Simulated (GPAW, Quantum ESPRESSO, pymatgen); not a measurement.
# TiSb2: is the PBEsol cell converged?

A determination of TiSb2 (doi:10.1021/ic070284p, 2007; from the Crystallography Open Database) has the symmetry I4/mcm by its coordinates and, in the standard setting, a = 6.6600 Å, c = 5.8180 Å, at 293 K. Of 1 other database entry left by a screen for date, conditions and known doubts (one for each paper, copies merged, outliers from papers on other subjects dropped), 1 agrees within 0.3 % on the edges; its volume differs by -0.4 %. The calculations give a static lattice, without the thermal and zero-point expansion that the measured cell holds, so a cell somewhat smaller than measured can be the better one. Before PBEsol is judged against this, how far do numerical settings move its result?

Method: plane-wave DFT, scalar-relativistic, without spin-orbit coupling; levels PBEsol and LDA, program as each step says, in Quantum ESPRESSO 7.5.

**1. Set-up**

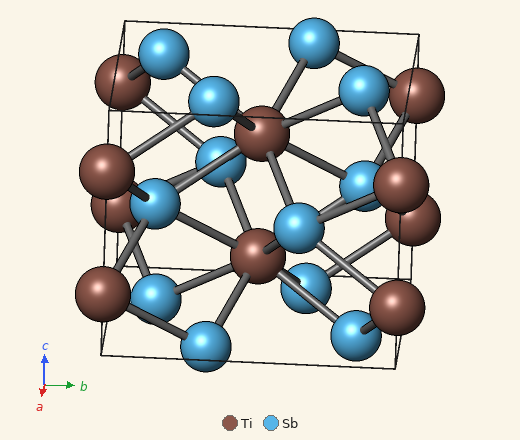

The starting structure, seen slightly off an axis (titanium brown, antimony blue). This picture shows the conventional cell, with its axes. Some periodic images of atoms are drawn too.

**2. PBEsol, the base run (Quantum ESPRESSO, GBRV 1.5 ultrasoft)**

PBEsol is the base level; it sets the cell against which the other runs are read. The cutoff is 544 eV.

File pw.in:

```
&control
  calculation = 'vc-relax'
  pseudo_dir = './'
  outdir = './tmp'
  disk_io = 'none'
  tstress = .true.
  tprnfor = .true.
  forc_conv_thr = 3.89e-04
  etot_conv_thr = 1.0e-4
  nstep = 60
/
&system
  ibrav = 0
  nat = 6
  ntyp = 2
  ecutwfc = 40
  ecutrho = 240
  occupations = 'smearing'
  smearing = 'fd'
  degauss = 0.00367
/
&electrons
  conv_thr = 3.0e-08
  mixing_beta = 0.4
  electron_maxstep = 120
/
&ions
/
&cell
  press_conv_thr = 0.15
/
ATOMIC_SPECIES
  Ti 47.867 ti_pbesol_v1.4.uspp.F.UPF
  Sb 121.760 sb_pbesol_v1.4.uspp.F.UPF
CELL_PARAMETERS angstrom
  -3.33000000 3.33000000 2.90900000
  3.33000000 -3.33000000 2.90900000
  3.33000000 3.33000000 -2.90900000
ATOMIC_POSITIONS crystal
  Ti 0.25000000 0.25000000 0.00000000
  Ti 0.75000000 0.75000000 0.00000000
  Sb 0.65156000 0.15156000 0.80312000
  Sb 0.15156000 0.34844000 0.50000000
  Sb 0.34844000 0.84844000 0.19688000
  Sb 0.84844000 0.65156000 0.50000000
K_POINTS automatic
  8 8 8 0 0 0
```

On the command line:

```console
$ OMP_NUM_THREADS=1 mpirun -n 4 pw.x -nk 4 -in pw.in > pw.x.log
```

What it wrote:

```text
Program PWSCF v.7.5 starts

     This program is part of the open-source Quantum ESPRESSO suite
     for quantum simulation of materials; please cite
         "P. Giannozzi et al., J. Phys.:Condens. Matter 21 395502 (2009);
         "P. Giannozzi et al., J. Phys.:Condens. Matter 29 465901 (2017);
         "P. Giannozzi et al., J. Chem. Phys. 152 154105 (2020);
          URL
     in publications or presentations arising from this work. More details at

     Parallel version (MPI & OpenMP), running on       4 processor cores
     Number of MPI processes:                 4
     Threads/MPI process:                     1

     MPI processes distributed on     1 nodes
     33144 MiB available memory on the printing compute node when the environment starts

     Current dimensions of program PWSCF are:
     Max number of different atomic species (ntypx) = 10
     Max number of k-points (npk) =  40000
     Max angular momentum in pseudopotentials (lmaxx) =  4
     Message from routine setup:
     using ibrav=0 with symmetry is DISCOURAGED, use correct ibrav instead

     K-points division:     npool     =       4
     Subspace diagonalization in iterative solution of the eigenvalue problem:
     a serial algorithm will be used

     G-vector sticks info
     --------------------
     sticks:   dense  smooth     PW     G-vecs:    dense   smooth      PW
     Sum        1865    1237    409                54587    29683    5577

     Using Slab Decomposition

     bravais-lattice index     =            0
     lattice parameter (alat)  =      10.4603  a.u.
     unit-cell volume          =     870.7406 (a.u.)^3
     number of atoms/cell      =            6
     number of atomic types    =            2
     number of electrons       =        84.00
     number of Kohn-Sham states=           50
     kinetic-energy cutoff     =      40.0000  Ry
     charge density cutoff     =     240.0000  Ry
     scf convergence threshold =      3.0E-08
     mixing beta               =       0.4000
     number of iterations used =            8  plain     mixing
     energy convergence thresh.=      1.0E-04
     force convergence thresh. =      3.9E-04
     press convergence thresh. =      1.5E-01
     Exchange-correlation= SLA  PW   PSX  PSC
                           (   1   4  10   8   0   0   0)
     nstep                     =           60

     celldm(1)=  10.460292  celldm(2)=   0.000000  celldm(3)=   0.000000
     celldm(4)=   0.000000  celldm(5)=   0.000000  celldm(6)=   0.000000

     crystal axes: (cart. coord. in units of alat)
               a(1) = (  -0.601588   0.601588   0.525532 )
               a(2) = (   0.601588  -0.601588   0.525532 )
               a(3) = (   0.601588   0.601588  -0.525532 )

     reciprocal axes: (cart. coord. in units 2 pi/alat)
               b(1) = ( -0.000000  0.831133  0.951418 )
               b(2) = (  0.831133 -0.000000  0.951418 )
               b(3) = (  0.831133  0.831133  0.000000 )

     PseudoPot. # 1 for Ti read from file:
     ./ti_pbesol_v1.4.uspp.F.UPF
     Pseudo is Ultrasoft + core correction, Zval = 12.0
     Generated by new atomic code, or converted to UPF format
     Using radial grid of  851 points,  6 beta functions with:
                l(1) =   0
                l(2) =   0
                l(3) =   1
                l(4) =   1
                l(5) =   2
                l(6) =   2
     Q(r) pseudized with  6 coefficients,  rinner =    1.000   1.000   1.000
                                                       1.000   1.000

     PseudoPot. # 2 for Sb read from file:
     ./sb_pbesol_v1.4.uspp.F.UPF
     Pseudo is Ultrasoft + core correction, Zval = 15.0
     Generated by new atomic code, or converted to UPF format
     Using radial grid of  891 points,  6 beta functions with:
                l(1) =   0
                l(2) =   0
                l(3) =   1
                l(4) =   1
[...]
Q(r) pseudized with  8 coefficients,  rinner =    1.350   1.350   1.350
                                                       1.350   1.350

     atomic species   valence    mass     pseudopotential
     Ti               12.00    47.86700     Ti( 1.00)
     Sb               15.00   121.76000     Sb( 1.00)

     16 Sym. Ops., with inversion, found ( 8 have fractional translation)

   Cartesian axes

     site n.     atom                  positions (alat units)
         1        Ti     tau(   1) = (   0.0000000   0.0000000   0.2627658  )
         2        Ti     tau(   2) = (  -0.0000000   0.0000000   0.7882973  )
         3        Sb     tau(   3) = (   0.1823534   0.7839416   0.0000000  )
         4        Sb     tau(   4) = (   0.4192348   0.1823534   0.0000000  )
         5        Sb     tau(   5) = (   0.4192348  -0.1823534   0.5255315  )
         6        Sb     tau(   6) = (   0.1823534   0.4192348   0.5255315  )

     number of k points=    59  Fermi-Dirac smearing, width (Ry)=  0.0037
     [... k-point list left out ...]

     Dense  grid:    54587 G-vectors     FFT dimensions: (  54,  54,  54)

     Smooth grid:    29683 G-vectors     FFT dimensions: (  48,  48,  45)

     Estimated max dynamical RAM per process >     133.67 MB

     Estimated total dynamical RAM >     494.69 MB

     Check: negative core charge=   -0.000006

[...]
Pseudo is Ultrasoft + core correction, Zval = 12.0
     Generated by new atomic code, or converted to UPF format
     Using radial grid of  851 points,  6 beta functions with:
[...]
Q(r) pseudized with  6 coefficients,  rinner =    1.000   1.000   1.000
                                                       1.000   1.000

     PseudoPot. # 2 for Sb read from file:
     ./sb_pbesol_v1.4.uspp.F.UPF
     Pseudo is Ultrasoft + core correction, Zval = 15.0
     Generated by new atomic code, or converted to UPF format
     Using radial grid of  891 points,  6 beta functions with:
[...]
l(2) =   0
                l(3) =   1
                l(4) =   1
                l(5) =   2
                l(6) =   2
     Q(r) pseudized with  8 coefficients,  rinner =    1.350   1.350   1.350
                                                       1.350   1.350

     atomic species   valence    mass     pseudopotential
     Ti               12.00    47.86700     Ti( 1.00)
     Sb               15.00   121.76000     Sb( 1.00)

     16 Sym. Ops., with inversion, found ( 8 have fractional translation)

   Cartesian axes

     site n.     atom                  positions (alat units)
         1        Ti     tau(   1) = (  -0.0000000   0.0000000   0.2581187  )
         2        Ti     tau(   2) = (  -0.0000000   0.0000000   0.7743562  )
         3        Sb     tau(   3) = (   0.1834602   0.7830701   0.0000000  )
         4        Sb     tau(   4) = (   0.4161498   0.1834602   0.0000000  )
         5        Sb     tau(   5) = (   0.4161498  -0.1834602   0.5162375  )
         6        Sb     tau(   6) = (   0.1834602   0.4161498   0.5162375  )

     number of k points=    59  Fermi-Dirac smearing, width (Ry)=  0.0037
     [... k-point list left out ...]

     Dense  grid:    53419 G-vectors     FFT dimensions: (  54,  54,  54)

     Smooth grid:    29097 G-vectors     FFT dimensions: (  48,  48,  45)

     Estimated max dynamical RAM per process >     131.83 MB

     Estimated total dynamical RAM >     488.21 MB

     Check: negative core charge=   -0.000006

     Initial potential from superposition of free atoms

     starting charge      77.9999, renormalised to      84.0000

[...]
Starting wfcs are   56 randomized atomic wfcs

[...]
per-process dynamical memory:    92.2 Mb

     Self-consistent Calculation

[...]
c_bands:  1 eigenvalues not converged
     c_bands:  2 eigenvalues not converged
     c_bands:  1 eigenvalues not converged
[...]
total energy              =    -976.89937357 Ry
[...]
iteration # 10     ecut=    40.00 Ry     beta= 0.40
     Davidson diagonalization with overlap
     ethr =  3.75E-08,  avg # of iterations =  4.1

[...]
total cpu time spent up to now is      654.2 secs

     total energy              =    -976.89937752 Ry
     estimated scf accuracy    <       0.00000013 Ry

     iteration # 11     ecut=    40.00 Ry     beta= 0.40
     Davidson diagonalization with overlap
     ethr =  1.57E-10,  avg # of iterations =  4.9

[...]
total cpu time spent up to now is      661.6 secs

     total energy              =    -976.89937760 Ry
     estimated scf accuracy    <          7.6E-09 Ry

     iteration # 12     ecut=    40.00 Ry     beta= 0.40
     Davidson diagonalization with overlap
     ethr =  9.04E-12,  avg # of iterations =  5.7

     negative rho (up, down):  1.319E-03 0.000E+00

     total cpu time spent up to now is      670.5 secs

     total energy              =    -976.89937759 Ry
     estimated scf accuracy    <       0.00000017 Ry

     iteration # 13     ecut=    40.00 Ry     beta= 0.40
     Davidson diagonalization with overlap
     ethr =  9.04E-12,  avg # of iterations =  4.9

     negative rho (up, down):  1.319E-03 0.000E+00

     total cpu time spent up to now is      677.9 secs

     total energy              =    -976.89937760 Ry
     estimated scf accuracy    <          8.8E-09 Ry

     iteration # 14     ecut=    40.00 Ry     beta= 0.40
     Davidson diagonalization with overlap
     ethr =  9.04E-12,  avg # of iterations =  3.9

     negative rho (up, down):  1.319E-03 0.000E+00

     total cpu time spent up to now is      684.1 secs

     End of self-consistent calculation
     [... eigenvalues left out ...]
     the Fermi energy is    14.1204 ev

!    total energy              =    -976.89937760 Ry
     estimated scf accuracy    <          2.8E-12 Ry
     smearing contrib. (-TS)   =      -0.00096072 Ry
     internal energy E=F+TS    =    -976.89841688 Ry

     The total energy is F=E-TS. E is the sum of the following terms:
     one-electron contribution =    -331.21098292 Ry
     hartree contribution      =     216.52697701 Ry
     xc contribution           =    -210.64488809 Ry
     ewald contribution        =    -651.56952289 Ry

     convergence has been achieved in  14 iterations

     negative rho (up, down):  1.319E-03 0.000E+00

     Forces acting on atoms (cartesian axes, Ry/au):

[...]
atom    2 type  1   force =    -0.00000000   -0.00000000   -0.00000000
     atom    3 type  2   force =     0.00000674    0.00000674    0.00000000
     atom    4 type  2   force =    -0.00000674    0.00000674    0.00000000
     atom    5 type  2   force =    -0.00000674   -0.00000674    0.00000000
     atom    6 type  2   force =     0.00000674   -0.00000674   -0.00000000

     Total force =     0.000019     Total SCF correction =     0.000002
     SCF correction compared to forces is large: reduce conv_thr to get better values

     Computing stress (Cartesian axis) and pressure

     negative rho (up, down):  1.319E-03 0.000E+00
          total   stress  (Ry/bohr**3)                   (kbar)     P=        0.25
   0.00000118  -0.00000000   0.00000000            0.17       -0.00        0.00
  -0.00000000   0.00000118   0.00000000           -0.00        0.17        0.00
   0.00000000   0.00000000   0.00000283            0.00        0.00        0.42

     Message from routine punch:
     Nothing written, as per user request (disk_io='none')

     [... timings left out ...]
=------------------------------------------------------------------------------=
   JOB DONE.
=------------------------------------------------------------------------------=
```

Run time: 11 min. Hardware: 4 MPI ranks of Arm Neoverse V1, shared host; peak memory 0.65 GiB; 46 min of CPU time.

The steps of the relaxation:

```tsv
step	energy less that of the first step (eV)	largest force (eV/Å)	volume (Å³)
1	0.0000	0.1702	129.03
2	-0.0173	0.1313	127.65
3	-0.0276	0.0593	125.93
4	-0.0287	0.0282	125.75
5	-0.0296	0.0067	125.75
6	-0.0299	0.0182	125.89
7	-0.0299	0.0144	125.94
8	-0.0299	0.0057	125.95
9	-0.0299	0.0010	125.93
10	-0.0299	0.0001	125.92
11	-0.0292	0.0002	125.92
```

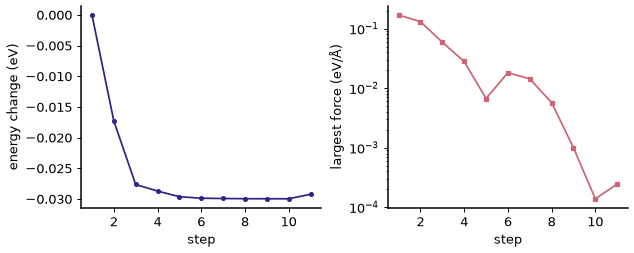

Energy and largest force along the relaxation.

```tsv
conventional cell, symmetrised	before	after	change
a (Å)	6.660	6.638	-0.3 %
b (Å)	6.660	6.638	-0.3 %
c (Å)	5.818	5.715	-1.8 %
volume (Å³/atom)	21.51	20.99	-2.4 %
```

The atoms that moved most (Å, as changes of fractional coordinates times the final cell):

```tsv
atom	dx	dy	dz	length
Sb3	0.009	0.009	0.000	0.013
Sb4	-0.009	0.009	0.000	0.013
Sb5	-0.009	-0.009	0.000	0.013
Sb6	0.009	-0.009	0.000	0.013
```

Final coordinates:

```
CELL_PARAMETERS angstrom
-3.31905 3.31905 2.85755
3.31905 -3.31905 2.85755
3.31905 3.31905 -2.85755
ATOMIC_POSITIONS crystal
Ti 0.25000 0.25000 0.00000
Ti 0.75000 0.75000 0.00000
Sb 0.65298 0.15298 0.80597
Sb 0.15298 0.34702 0.50000
Sb 0.34702 0.84702 0.19403
Sb 0.84702 0.65298 0.50000
```

Quantum ESPRESSO ends a cell relaxation with one calculation on a basis chosen anew, whose energy isn't comparable with those of the walk. The program keeps the symmetry of the start, so no distortion to lower symmetry was tested.

Conventional cell: a = 6.6381 Å (-0.33 %), c = 5.7151 Å (-1.77 %); volume 20.986 Å³ an atom.

PBEsol: volume error -2.4 %.

**3. PBEsol, k-mesh 4×4×4**

This run takes the base input with another k-mesh, to see whether the cell has converged in Brillouin-zone sampling.

Changes to pw.in since step 2:

```diff
@@ -46,2 +46,2 @@
 K_POINTS automatic
-  8 8 8 0 0 0
+  4 4 4 0 0 0
```

What it wrote:

```text
[banner, memory and clock lines left out]
Program PWSCF v.7.5 starts

          URL

     Message from routine setup:
     using ibrav=0 with symmetry is DISCOURAGED, use correct ibrav instead

     G-vector sticks info

     bravais-lattice index     =            0
     lattice parameter (alat)  =      10.4603  a.u.
     unit-cell volume          =     870.7406 (a.u.)^3
     number of atoms/cell      =            6
[...]
Computing stress (Cartesian axis) and pressure

     negative rho (up, down):  1.322E-03 0.000E+00
          total   stress  (Ry/bohr**3)                   (kbar)     P=        0.17
[...]
0.00000000   0.00000064  -0.00000000            0.00        0.09       -0.00
  -0.00000000  -0.00000000   0.00000209           -0.00       -0.00        0.31

     Message from routine punch:
     Nothing written, as per user request (disk_io='none')

     [... timings left out ...]
[key lines of the parts left out:]
!    total energy              =    -976.89808229 Ry
the Fermi energy is    14.0614 ev
convergence has been achieved in  15 iterations
```

The job ended after 3.2 min (4 MPI ranks; peak memory 0.49 GiB).

Conventional cell: a = 6.6390 Å (-0.32 %), c = 5.7204 Å (-1.68 %); volume 21.011 Å³ an atom.

PBEsol, k-mesh 4×4×4: volume error -2.3 %, against -2.4 % for PBEsol; the edges move by 0.09 % at most.

**4. PBEsol, cutoff 735 eV**

This run takes the base input with another plane-wave cutoff, for wavefunctions and density alike. Stress converges more slowly with the basis than energy does, so cells feel a low cutoff first.

Changes to pw.in since step 3:

```diff
@@ -15,4 +15,4 @@
   ntyp = 2
-  ecutwfc = 40
-  ecutrho = 240
+  ecutwfc = 54
+  ecutrho = 324
   occupations = 'smearing'
@@ -46,2 +46,2 @@
 K_POINTS automatic
-  4 4 4 0 0 0
+  8 8 8 0 0 0
```

What it wrote:

```text
[banner, memory and clock lines left out]
Program PWSCF v.7.5 starts

          URL

     Message from routine setup:
     using ibrav=0 with symmetry is DISCOURAGED, use correct ibrav instead

     G-vector sticks info

     bravais-lattice index     =            0
     lattice parameter (alat)  =      10.4603  a.u.
     unit-cell volume          =     870.7406 (a.u.)^3
     number of atoms/cell      =            6
[...]
Computing stress (Cartesian axis) and pressure

     negative rho (up, down):  1.197E-03 0.000E+00
          total   stress  (Ry/bohr**3)                   (kbar)     P=       -0.23
[...]
-0.00000000  -0.00000150  -0.00000000           -0.00       -0.22       -0.00
  -0.00000000  -0.00000000  -0.00000169           -0.00       -0.00       -0.25

     Message from routine punch:
     Nothing written, as per user request (disk_io='none')

     [... timings left out ...]
[key lines of the parts left out:]
!    total energy              =    -976.90309766 Ry
the Fermi energy is    14.1107 ev
convergence has been achieved in  14 iterations
```

Wall time 15 min (4 MPI ranks); peak memory 0.92 GiB; 61 min of CPU time.

Conventional cell: a = 6.6384 Å (-0.32 %), c = 5.7174 Å (-1.73 %); volume 20.996 Å³ an atom.

PBEsol, cutoff 735 eV: volume error -2.4 %, against -2.4 % for PBEsol; the edges move by 0.04 % at most.

[end of part 1 of 2]

[Logs are printed without paths, hosts, clocks, repeated set-up lines and the standing remarks that a program may print on its own settings, such as how far it seeks lower states.]

[Hosts, paths, dates, database ids (printed as entryN), source tags and the programs' standing remarks are cut or masked in the printed files.]

[Quantum ESPRESSO's closing line is left out.]
